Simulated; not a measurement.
## TaC (Fm-3m): mode 4 T1u against volume, fitted and tested on a withheld row

The database entry behind the starting cell differs from later determinations by our own check (0.1 to 0.3 % short, probably kX units), so it need not match the best structure at ambient conditions.

System: TaC (Fm-3m), 1 C and 1 Ta in the cell. From the study “Phonons of TaC (Fm-3m) against volume”.

Method: DFT LDA, scalar-relativistic, plane waves, PAW; PAW set soft_1. Settings shared by all rows: cutoff 420 eV, 16×16×16 k-mesh. These are harmonic frequencies at zero temperature: anharmonic shifts, linewidths and thermal expansion are left out. Spin-orbit coupling is left out, which can matter for the heavy elements here. The runs are without spin polarisation, although the cell has an odd electron count. The PAW files were made for PBE; the program adapts parts of them to the functional of the run, but their partial waves stay those of PBE, an approximation that was not tested in this session. Only the zone centre was solved, so an instability at another wavevector cannot show here.

Each mode is tracked from rest by its pattern, and modes that stay within 0.3 cm⁻¹ of each other stand once; shape and atoms are relaxed in each cell where symmetry leaves them free; all runs use 16×16×16 k points and Methfessel-Paxton smearing of 0.2 eV.

The table, with one value held back:

```
volume (Å³/atom)  mode 4 T1u (cm⁻¹)
          9.6734              691.2
          9.8884                  ?
          10.103              642.8
          10.318              619.5
          10.533              596.6
          10.641              585.4
          10.748              574.3
          10.963              552.4
          11.178              531.0
          11.393              510.0
```

Fit the rows given and predict the mode 4 T1u at volume = 9.8884 Å³/atom.

**Law.** A mode obeys ln ω = const − γ ln V where its Grüneisen parameter γ is constant; over this range γ drifts, so a cubic in u = ln(V/10.641) is fitted. In symbols, ln ω = c0 + c1 u + c2 u² + c3 u³, with mode 4 T1u in cm⁻¹.

**Fit.** Least squares on 9 rows gives c0 = 6.3722, c1 = -1.8879, c2 = -1.7484 and c3 = -2.3917.

```
volume (Å³/atom)    ln ω  computed     fit  computed − fit
          9.6734  6.5384     691.2  691.15            0.05
          10.103  6.4658     642.8  642.76            0.04
          10.318  6.4289     619.5  619.43            0.07
          10.533  6.3912     596.6  596.62           -0.02
          10.641  6.3723     585.4  585.34            0.06
          10.748  6.3532     574.3  574.29            0.01
          10.963  6.3143     552.4  552.42           -0.02
          11.178  6.2748     531.0  530.98            0.02
          11.393  6.2344     510.0  509.98            0.02
```

At u = 0 the slope gives γ = −c1 = 1.89, and γ changes by −2 c2 = 3.5 per unit of ln V.

**Prediction.** At volume = 9.8884 Å³/atom, the fit gives ln ω = 6.5022, so the law predicts 666.62 cm⁻¹. The computed value is 666.7 cm⁻¹, 0.08 above the prediction (under 0.1 % of it). The row lies between fitted rows, so this is an interpolation.

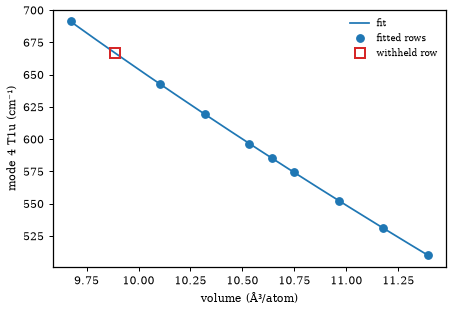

The rows, the fitted law and the withheld row.

Wall times in the study that this comes from, which may hold more runs than are used here (LDA, TaC, 2 atoms, k-mesh 16×16×16, cutoff 420 eV), all on 4 threads of AMD EPYC 7B13 (Zen 3), shared host:

| run | runs | wall time |
| --- | --- | --- |
| cell relaxation | 2 | 2.4 to 3.2 s each |
| DFPT phonons | 10 | 6.7 to 7.2 s each |
| SCF | 9 | 0.7 to 0.77 s each |

[Logs are printed without paths, hosts, clocks, repeated set-up lines and the standing remarks that a program may print on its own settings, such as how far it seeks lower states.]

[Hosts, paths, dates, database ids (printed as entryN), source tags and the programs' standing remarks are cut or masked in the printed files.]
